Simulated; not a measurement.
## Run report: Ti2C, single-point calculation

The run: single-point calculation of Ti2C (R-3m, 3 atoms in the cell). Method and program: DFT PBEsol, scalar-relativistic, plane waves, PAW, no spin polarisation.

The structure derives from a Materials Project entry. It belongs to a series of runs on one base structure; here: the database's cell and atoms. Figures and captions count atoms from 1; the log counts them from 0 in places.

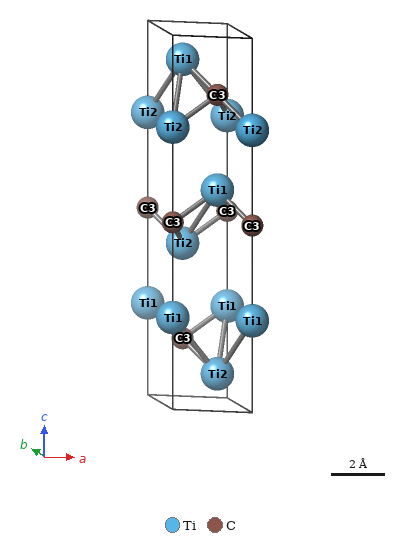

The input geometry (ball-and-stick view of the cell 3 times as large as that of the calculation, set on its symmetry axes, seen slightly off an axis; atoms are numbered from 1 in the order of the input).

**Input**
```yaml
crystal:
  lattice:
    - [1.540698181, 0.8895225095, 4.8137698526]
    - [-1.540698181, 0.8895225095, 4.8137698526]
    - [0.0, -1.779045019, 4.8137698526]
  atoms:
    - { symbol: Ti, position: [0.24549783, 0.24549783, 0.24549783] }
    - { symbol: Ti, position: [0.75450217, 0.75450217, 0.75450217] }
    - { symbol: C, position: [0.5, 0.5, 0.5] }
basis:
  ecutwfc: 420
kpoints:
  mp_grid: { grid: [18, 18, 18] }
hamiltonian:
  xc: pbesol
scf:
  occupations: { method: gaussian, width: 0.1 }
output:
  forces: true
  stress: true
  eigenvalues: true
  populations: true
```

Hardware: 1 thread of Arm Neoverse V1, 24 GiB of memory available, shared host.

Launch command:
```bash
dft run input.yaml --threads 1 --pin off --max-ram 2560MiB --backend cpu --events-out ev --progress --plain --runs-dir out
```

**The program's output**
```
basis.fft_grid_basis auto: the FFT boxes are laid along the combinations [[1, 0, -1], [0, 1, -1], [0, 0, 1]] of the cell's own vectors, 3.081, 3.081 and 5.132 Å long. The dense box has 24×24×36 points. Along the cell's own vectors, as sized, it would have 36×36×36, 2.25 times as many. Of the 12 symmetry operations that the crystal satisfies within crystal.symmetry.tolerance (time reversal apart; of a slab, those that keep its plane) the dense box along the cell's own vectors carries 12, and the one as laid loses 8 of those. basis.fft_grid_basis: typed keeps the cell's own vectors: state it where this run's energies or levels are differenced outside the engine with another run's, or held beside a run that keeps those vectors.
Engine: dft, aarch64-unknown-linux-gnu
Pseudopotentials: kind: paw
Pseudopotential: Ti, paw, valence charge 12, recommended cutoff 420 eV (normal), Ti.paw
Pseudopotential: C, paw, valence charge 4, recommended cutoff 420 eV (normal), C.paw
Functional definition: PBEsol
  exchange = pbesol_x
  correlation = pbesol_c
Crystal: 3 atoms, lattice volume = 39.583 Å³
Basis set: ecut = 420 eV, 785 PW (Γ), FFT grids on a1−a3, a2−a3, a3, exchange–correlation on 48×48×72 points (8 copies of the dense FFT grid, shifted against one another)
Bands: 18, of which v1, the nominal top of the filled ones, is band 14 counted from 1 (13 counted from 0)
Symmetry: 12 space group operations
Space group: R-3m (ITA 166), of the structure as read, at distance tolerance 3.4e-5 Å
k-points: 580 of 5832
Non-local potential: Ti, projectors of the file, l = 0: 3, l = 1: 2, l = 2: 3, l = 3: 1
Non-local potential: C, projectors of the file, l = 0: 2, l = 1: 2, l = 2: 1
PAW form: soft (Blöchl's): semilocal exchange-correlation on the pseudo side does not see the compensation charge
PAW frozen core: Ti, regenerated for the run's functional, and the local potential with it (the file was generated under x = pbe(κ = 0.804, μ = 0.2195149727645171), c = pbe(β = 0.06672455060314922))
PAW frozen core: C, regenerated for the run's functional, and the local potential with it (the file was generated under x = pbe(κ = 0.804, μ = 0.2195149727645171), c = pbe(β = 0.06672455060314922))
PAW one-centre angular grid: Ti, 590 points (default); XC on 64 Gauss nodes
PAW one-centre angular grid: C, 110 points (default); XC on 64 Gauss nodes
Initial density: superposition of atomic densities (neutral atoms: chi_scale 0, normalization atom), corrected by the library's trained network
Initial wavefunctions: pseudopotential atomic-orbital guess
Functional: x = pbesol(κ = 0.804, μ = 0.12345679012345678), c = pbesol(β = 0.046)
SCF iter   1: F=—  HF=-5196.604068 eV  |F-HF|=—  |Δ(HF+E_count)|=         —  Δρ=8.93e-3  dr2=2.66e-2  ethr=1.77e-3  ⟨swp⟩=4.2  Hψ=43011  notcnv=0
preconditioner: auto → Kerker (q_TF=auto, 2.575 Å⁻¹)  [metal: Δε(μ)=0.006 eV  Ē_g=5.388 eV  σ=0.100 eV  W_gap=0.03  n_scr=14 (ndim 8)  ℏωp=20.4 eV  f_vac=0.000  D(μ)=1.83/eV (n_scr^D=16)]
SCF iter   2: F=—  HF=-5196.597213 eV  |F-HF|=—  |Δ(HF+E_count)|=   6.85e-3  Δρ=4.67e-3  dr2=1.01e-2  ethr=9.49e-5  ⟨swp⟩=1.8  Hψ=15750  notcnv=0  defer=3
SCF iter   3: F=—  HF=-5196.594448 eV  |F-HF|=—  |Δ(HF+E_count)|=   2.77e-3  Δρ=9.64e-4  dr2=9.13e-4  ethr=3.61e-5  ⟨swp⟩=2.1  Hψ=13681  notcnv=0  defer=3
SCF iter   4: F=—  HF=-5196.594259 eV  |F-HF|=—  |Δ(HF+E_count)|=   1.88e-4  Δρ=3.74e-4  dr2=7.54e-5  ethr=3.26e-6  ⟨swp⟩=2.0  Hψ=13660  notcnv=0  defer=3
SCF iter   5: F=—  HF=-5196.594245 eV  |F-HF|=—  |Δ(HF+E_count)|=   1.41e-5  Δρ=8.53e-5  dr2=4.08e-6  ethr=2.69e-7  ⟨swp⟩=2.0  Hψ=13935  notcnv=0  defer=3
SCF iter   6: F=—  HF=-5196.594244 eV  |F-HF|=—  |Δ(HF+E_count)|=   5.76e-7  Δρ=2.19e-5  dr2=1.79e-7  ethr=1.46e-8  ⟨swp⟩=2.0  Hψ=13298  notcnv=0  defer=3
SCF iter   7: F=-5196.594244 eV  HF=-5196.594244 eV  |F-HF|=8.31e-9  |Δ(HF+E_count)|=   3.59e-8  Δρ=7.28e-6  dr2=1.99e-8  ethr=3.57e-10  ⟨swp⟩=4.2  Hψ=33109  notcnv=0
SCF 1 converged in 7 iterations: F = -5196.594244 eV  dr2 = 1.99e-8
  greatest PAW one-centre occupation: 0.999 electrons in one spin orbital (limit 2), on the Ti atom at site 1 (counted from 0), in its partial waves of l = 0
```

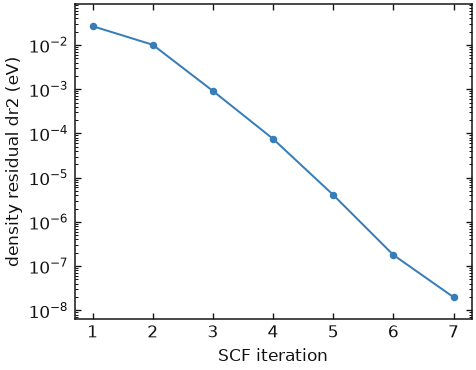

Convergence of the self-consistent field: density residual dr2 against the SCF iteration. The residual falls at every step.

```
SCF converged after 7 iterations
Free energy (F): -5196.594244 eV
Harris-Foulkes:  -5196.594244 eV  (|F-HF|=8.31e-9)
Internal energy: -5196.584612 eV  (E = F + TS)
E sigma→0 (E₀):  -5196.589428 eV
Entropy (-TS):   -0.009632 eV (-3.211 meV/atom)
Fermi energy:    13.175047 eV
--- Per-component energies (eV) ---
  E_band       = -295.267291
  E_kinetic    = 633.961510
  E_local      = -1768.662496  (includes V_loc(G=0)·N_el)
  E_nonlocal   = 42.554956
  E_hartree    = 723.385062
  E_xc         = -242.788652
  E_vxc        = -304.595232  (∫ρ·V_xc dr)
  E_paw        = -2138.694532  (= ΣΔE_a)
  E_vpaw       = -345.297206  (= ΣTr[D̂ρ^β])
  E_aug_tail   = 0.000260  (compensation charges beyond the density's cutoff)
  E_ewald      = -2446.640590
  E_core_change = 0.299869  (= ΣΔE_core)
  E_smearing   = -0.009632  (= −TS)
  E_closure    = 0.000000  (closes the sum)
  Σ components = -5196.594244   (vs F -5196.594244, Δ=0.00e0)
--- Forces (eV/Å), atoms counted from 1 ---
  atom   1  Ti     0.00000000    -0.00000000    -0.19891443
  atom   2  Ti     0.00000000     0.00000000     0.19891443
  atom   3  C     -0.00000000     0.00000000     0.00000000
  max |Σ_I F_I| component: 5.55e-17 eV/Å
--- Stress (GPa, compression-positive) ---
       -4.882462       0.000000       0.000000
       -0.000000      -4.882462      -0.000000
        0.000000      -0.000000      -4.290992
  P = ⅓ Tr σ = -4.6853 GPa (-46.853 kbar)
--- Band table (eV; the first three rows and the last of 580) ---
  k-point 0: bands = ["-43.3072", "-43.2041", "-20.0012", "-19.4753", "-19.4753", "-19.4283", "-19.3978", "-19.3978", "1.8332", "8.3093", "10.6215", "10.6215", "11.1389", "13.6493", "13.6493", "14.1672", "15.1090", "15.1090"]
  k-point 1: bands = ["-43.3051", "-43.2035", "-19.9958", "-19.4864", "-19.4778", "-19.4299", "-19.4084", "-19.4001", "1.8773", "8.3666", "10.3885", "10.6331", "11.3299", "13.5960", "13.6827", "14.1873", "14.9835", "15.1158"]
  k-point 2: bands = ["-43.2990", "-43.2019", "-19.9800", "-19.5174", "-19.4848", "-19.4396", "-19.4353", "-19.4069", "2.0045", "8.5330", "10.0126", "10.6634", "11.5705", "13.4418", "13.7805", "14.2507", "14.6838", "15.1476"]
  k-point 579: bands = ["-43.2790", "-43.2328", "-19.8238", "-19.6157", "-19.4514", "-19.4514", "-19.4221", "-19.4221", "2.0986", "7.5084", "10.7733", "10.7733", "12.2848", "13.3055", "14.0225", "14.0225", "14.9349", "14.9349"]
--- Löwdin populations: 3 sites ---
  site symbol       q [e]
     0     Ti     11.4650
     1     Ti     11.4650
     2      C      4.8537
  spilling = 0.007728 (of n_electrons = 28.000000)
```

**File populations.tsv**
```
# site	symbol	l	j	q
# orbitals = lowdin
# n_electrons = 28.000000
# spilling = 0.007728
0	Ti	0_3S	-	1.909345
0	Ti	0_4S	-	0.697882
0	Ti	1_3P	-	5.983517
0	Ti	2_3D	-	2.874223
1	Ti	0_3S	-	1.909345
1	Ti	0_4S	-	0.697882
1	Ti	1_3P	-	5.983517
1	Ti	2_3D	-	2.874223
2	C	0_2S	-	1.385278
2	C	1_2P	-	3.468396
```

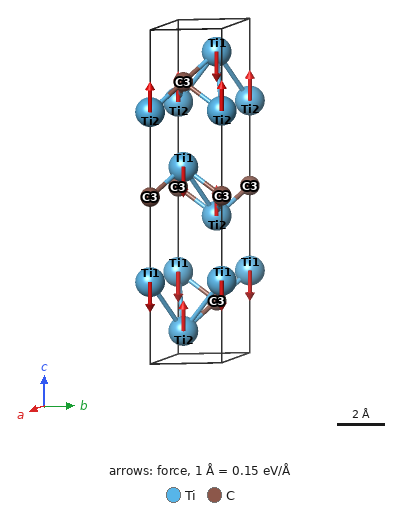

Forces on the atoms as red arrows (ball-and-stick view of the cell 3 times as large as that of the calculation, set on its symmetry axes, seen slightly off an axis; atoms are numbered from 1 in the order of the input). The largest act on Ti1, Ti2 (0.20 eV/Å). The geometry is not a stationary point of this energy.

**Results in brief**

- outcome: converged
- space group (tolerance 0.01 Å): R-3m (166)
- electrons treated: 28
- free energy: −5196.5942 eV
- Fermi energy: 13.175 eV
- gap on the k-point mesh: none (metallic)
- pressure: −4.69 GPa
- largest force (length of the vector): 0.199 eV/Å
- wall time: 29 s
- peak memory: 0.57 GiB
